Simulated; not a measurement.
# The self-interstitial As_i (6-fold void) in AlAs (F-43m) at charge −3, part 2 of 2

Wanted: the geometry of As_i (6-fold void) at charge −3 in AlAs (F-43m), and the states that it brings. We take a cell of 54 host atoms with 1 As put in.

Plane-wave PAW DFT, PBE; relaxation and single points of a defect supercell at fixed charge in a uniform background.

So far: The structure; Relaxing the atoms, PBE.

## Step 3: Single point

Level of this step: plane-wave PAW DFT, PBE; single point of a charged defect supercell on the structure relaxed with PBE; PAW set soft_1.

Defect states can disperse in a cell of this size, so the energy is taken again at a 2×2×2 shifted mesh, on the relaxed structure. This run also reports how far each state near the gap is spread.

The sampling is now a 2×2×2 shifted mesh.

qm3.point/input.yaml reads:

```yaml
crystal:
  checkpoint: "../qm3.relax_smeared.run"
  host: checkpoint
total_charge: -3
basis:
  ecutwfc: 420
  xc_grid: 2
hamiltonian:
  xc: pbe
  pseudopotentials: { kind: paw, paw: { folder: soft_1 } }
kpoints:
  mp_grid: { grid: [2, 2, 2], shift: [0.5, 0.5, 0.5] }
scf:
  occupations: { method: fermi_dirac, width: 0.01 }
  max_iter: 60
output:
  forces: true
  eigenvalues: true
  charged_corrections:
    epsilon: 9.51
    static_epsilon: 11.54
    defect_position: [0.208333, 0.208333, 0.708333]
  eigenstates: { localisation: true }
  populations: true
  band_densities: [{ bands: [v1, v1] }, { bands: [c1, c1] }]
  write_density: true
  write_potential: true
  volumetric_format: npy
checkpoint:
  read: "../qm3.relax_smeared.run"
  write: "../qm3.point.run"
  compress: false
  write_wavefunctions: false
  write_every: 100000
```

Run with:

```
dft run input.yaml --threads 4 --pin off --max-ram 7536MiB --backend cpu --events-out ev --progress --plain --runs-dir out
```

Numbers of over 12 decimals in the logs are rounded to 6 here.

Log:

```text
[...]
Warning: the atoms were moved onto the symmetric positions of the space group found under crystal.symmetry.tolerance 1.0e-5 (fractional; [...]
Warning: at least one further symmetry operation maps every atom of the structure, as the run holds it, onto an atom to within 2.74e-5 (fractional), and is not used: no operation is sought that the atoms, as the run holds them, miss by more than 2.00e-5, [...]
Warning: crystal.symmetry: narrowed to the stabiliser of the k-point mesh — unitary ops 6 → 2; [...]
Warning: checkpoint.read: the run can stay near the saved state's solution: 29 site(s) moved relative to the saved geometry (max |Δs| = 2.956e-6 fractional); [...]
crystal.checkpoint: the structure is that of <dir>, a `relax` run, at its step 15: its result, under pbe at a charge of -3 e; 55 atoms read, 0 with a starting moment; crystal.structure_sha256 for this input is
[...]
Crystal: 55 atoms, lattice volume = 1268.332 Å³
Basis set: ecut = 420 eV, 24933 PW (Γ), exchange–correlation on 180×180×180 points (8 copies of the dense FFT grid, shifted against one another)
Bands: 307, of which v1, the nominal top of the filled ones, is band 252 counted from 1 (251 counted from 0)
Symmetry: 2 space group operations
k-points: 3 of 8 (time reversal used)
[...]
SCF iter   9: F=-150485.128222 eV  HF=-150485.128222 eV  |F-HF|=3.45e-8  |Δ(HF+E_count)|=   3.78e-7  Δρ=1.33e-6  dr2=3.12e-8  ethr=1.98e-11  ⟨swp⟩=11.3  Hψ=5657  notcnv=0
SCF 1 converged in 9 iterations: F = -150485.128222 eV  dr2 = 3.12e-8
[...]
SCF converged after 9 iterations
Free energy (F): -150485.128222 eV
[...]
Internal energy: -150485.128222 eV  (E = F + TS)
E sigma→0 (E₀):  -150485.128222 eV
Fermi energy:    7.563479 eV
[...]
--- Forces (eV/Å), atoms counted from 1 ---
  atom   1  Al     0.05415562     0.05415562    -0.04236426
  atom   2  As     0.01717329     0.01717329    -0.01027241
  [... 3 atoms left out ...]
  atom   6  As    -0.00537582    -0.00537582    -0.01993741
  [... 4 atoms left out ...]
  atom  11  Al    -0.13384626     0.14026875     0.14030910
  atom  12  As     0.03422970    -0.00002614     0.00009104
  [... 6 atoms left out ...]
  atom  19  Al     0.07056473     0.04116665    -0.05007874
  [... 3 atoms left out ...]
  atom  23  Al     0.14026875    -0.13384626     0.14030910
  atom  24  As    -0.00002614     0.03422970     0.00009104
  [... 2 atoms left out ...]
  atom  27  Al     0.14039085     0.14039085    -0.13393397
  [... 1 atom left out ...]
  atom  29  Al    -0.06529344    -0.06529344    -0.06526558
  [... 25 atoms left out ...]
  atom  55  As    -0.09745712    -0.09745712    -0.09721168
  max |Σ_I F_I| component: 7.25e-6 eV/Å
--- Charged-cell corrections in eV (Makov–Payne, q = -3.000 e, ε = 9.510 of the electrons, 11.540 with the ions) ---
[...]
E_corr1          = +1.818078  (monopole, q²α_M/2εL)
  F Makov-Payne    = n/a  (the rows are of the electrons' constant alone; dft place-levels tells what screens the charge)
[...]
--- Band table (eV) ---
[...]
[... further k-points left out ...]
--- Löwdin populations: 55 sites ---
  site symbol       q [e]
     0     Al      2.6844
     1     As     15.3666
  [... 3 atoms left out ...]
     5     As     15.3483
  [... 4 atoms left out ...]
    10     Al      2.6994
    11     As     15.3476
  [... 6 atoms left out ...]
    18     Al      2.6830
  [... 3 atoms left out ...]
    22     Al      2.6994
    23     As     15.3476
  [... 2 atoms left out ...]
    26     Al      2.6994
  [... 1 atom left out ...]
    28     Al      2.7046
  [... 25 atoms left out ...]
    54     As     15.3443
  spilling = 0.003323 (of n_electrons = 504.000000)
--- Band densities, each state counted as filled ---
  window                                       electrons  max residual (eV)  cut levels
  bands: [v1, v1]                               2.000000             3.2e-9           1
  bands: [c1, c1]                               2.000000             3.0e-4           0
```

Run time: 2.9 min. Hardware: 4 threads of Arm Neoverse N1, shared host; peak memory 5.2 GiB.

The column dr2 measures how far the density is from self-consistency, as an energy; F and HF (Harris–Foulkes) agree once it is small.

Under PBE at a 2×2×2 shifted mesh the largest force component on this structure is 0.14 eV/Å, so it isn't at rest in these settings.

States next to the filling edge at the first k-point, on the run's own zero (eigenstates.tsv). The participation number counts the atoms that a state is spread over, of 55; bands count from 0.

```tsv
spin	band	energy (eV)	occupation	participation	largest share on	share
both	246	5.468	2.00	42.1	As28	0.04
both	247	5.844	2.00	36.5	As36	0.06
both	248	5.844	2.00	36.5	As26	0.07
both	249	6.826	2.00	12.5	As55	0.23
both	250	7.138	2.00	15.1	As55	0.20
both	251	7.138	2.00	15.1	As55	0.20
both	252	7.857	0.00	36.8	Al49	0.05
both	253	7.987	0.00	49.0	Al25	0.03
both	254	7.987	0.00	49.0	Al5	0.03
both	255	8.017	0.00	38.2	Al5	0.05
both	256	8.181	0.00	40.2	Al13	0.04
```

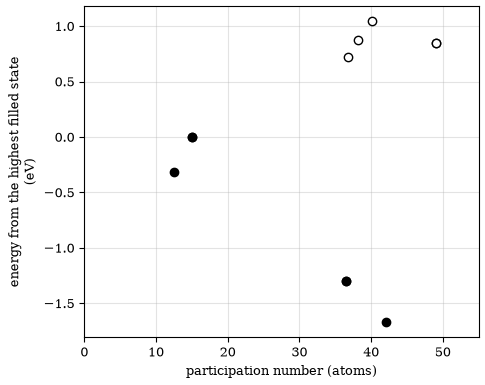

States next to the filling edge at the first k-point: energy against spread. Filled marks are occupied, open marks empty.

Under PBE at the first k-point of a 2×2×2 shifted mesh, the highest filled state is spread over 15 of 55 atoms, and the lowest empty one, 0.72 eV above it, is spread over 37 of 55 atoms.

Löwdin populations of the atoms near the centre, and their excess over far atoms of the same element, which can also hold differences between inequivalent host sites (the log counts sites from 0):

```tsv
atom	distance from the centre (Å)	electrons	excess
As55	1.21	15.344	-0.013
Al29	2.32	2.705	0.032
Al23	2.32	2.699	0.027
Al11	2.32	2.699	0.027
As24	2.54	15.348	-0.010
As12	2.55	15.348	-0.010
As6	2.55	15.348	-0.009
Al27	3.64	2.699	0.027
```

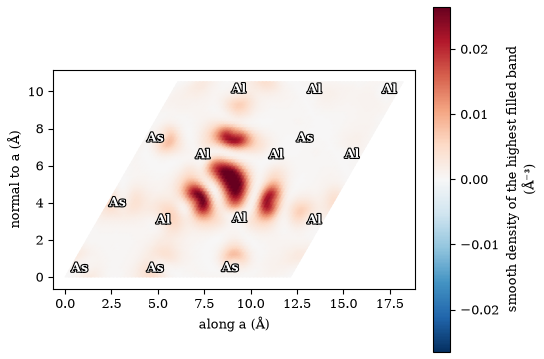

Smooth density of the highest filled band in the ab plane at fractional z = 0.708, through the centre, with atoms of Al and As within 0.45 Å of it.

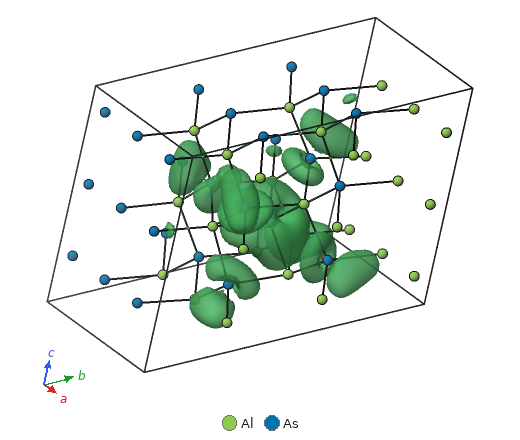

Surfaces of smooth density of the highest filled band = ±0.0072 Å⁻³, which hold about 50 % of the integral of its size. The two colours are the two signs. Bonds to atoms that aren't drawn are left out.

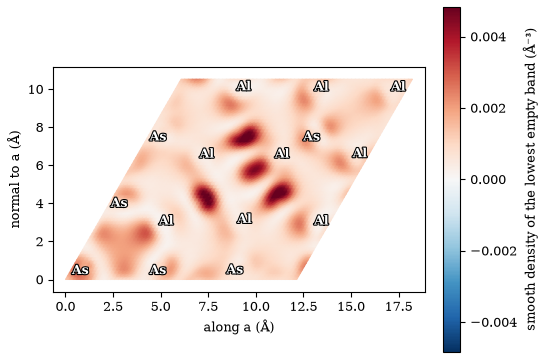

Smooth density of the lowest empty band in the ab plane at fractional z = 0.708, through the centre, with atoms of Al and As within 0.45 Å of it.

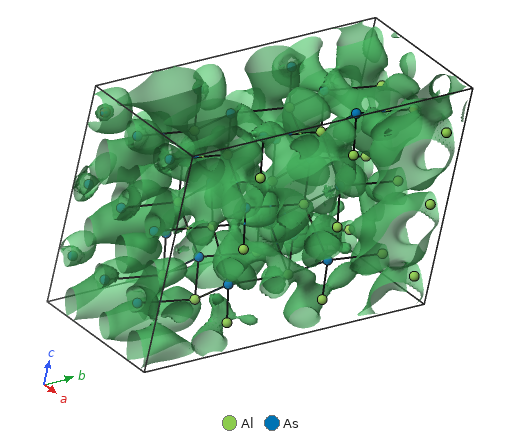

Surfaces of smooth density of the lowest empty band = ±0.0021 Å⁻³, which hold about 50 % of the integral of its size. The two colours are the two signs. Bonds to atoms that aren't drawn are left out.

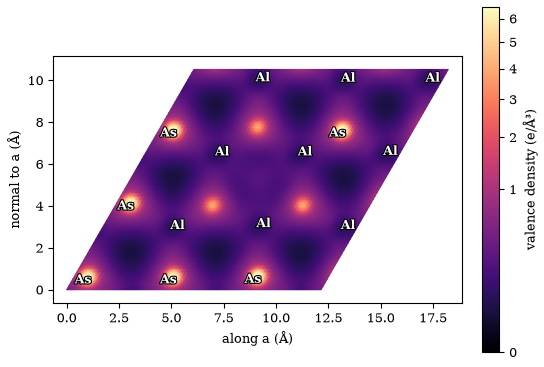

Valence density in the ab plane at fractional z = 0.708, through the centre, with atoms of Al and As within 0.45 Å of it. It is the smooth field of the valence electrons, not physical close to the nuclei. The colour scale is stretched toward low values.

From the caveats of place-levels on the PBE run of this state at a 2×2×2 shifted mesh, each cut to its opening words:

- charge −3: it parts from the run at its places by a charge that spreads by about 2 Å along one vector (1.7 Å or more is wide), by the spins about the atoms, where the [...]
- charge −3: the host's ions (past the first shell or, of a walk that freed a part, those that it held) aren't shown at rest: they stand up to 0.187 Å off their sites, 1.37 [...]
- charge −3: its displacements don't fall off away from the defect: farther atoms stand 0.013 Å off the host's places

## Step 4: Outcome

| Property | Result |
| --- | --- |
| charge | −3 |
| total moment | none, the run has no spin polarisation |
| energy gained in the first finished relaxation of this state as set up | 3.01 eV, from the start as set up |
| largest displacement from the places given at the start | 1.22 Å |
| neighbours of As55 | Al 2.42, Al 2.42, Al 2.42, Al 2.42, As 3.05, As 3.05, As 3.05, As 3.05, As 3.05, As 3.05 Å |
| highest filled state at the first k-point | spread over 15 of 55 atoms |
| lowest empty state at the first k-point | 0.72 eV above it, spread over 37 of 55 atoms |

What this shows: At charge −3 the cell relaxes by 3.01 eV from its start (a figure that depends in part on that start) in its first finished relaxation; after the last one (PBE) atoms stand up to 1.22 Å from the places given at the start; at the first k-point the highest filled state is spread over 15 of 55 atoms and the lowest empty one lies 0.72 eV above it. place-levels (PBE) holds charge −3 at 2 μB (lowest) and 0 μB (0.13 eV over the lowest). The energy fell by 3.009 eV from the randomly displaced start; against the sites as typed, As55 ends farthest off, by 1.22 Å, once the mean shift is taken out. As55 ends 1.21 Å from where it was put, so the defect's name tells the start alone. Limits: PBE makes the gap too small and tends to spread out bound carriers; force components of up to 0.14 eV/Å remain in a run at the final settings.

[Logs are printed without paths, hosts, clocks, repeated set-up lines and the standing remarks that a program may print on its own settings, such as how far it seeks lower states.]

[Hosts, paths, dates, database ids (printed as entryN), source tags and the programs' standing remarks are cut or masked in the printed files.]

[A defect's name tells the site on which it was built; relaxed atoms can leave that site.]

[For some hosts the program warned that the k-mesh of the response run may be too coarse for force constants and the static dielectric constant; such warnings are not shown here.]
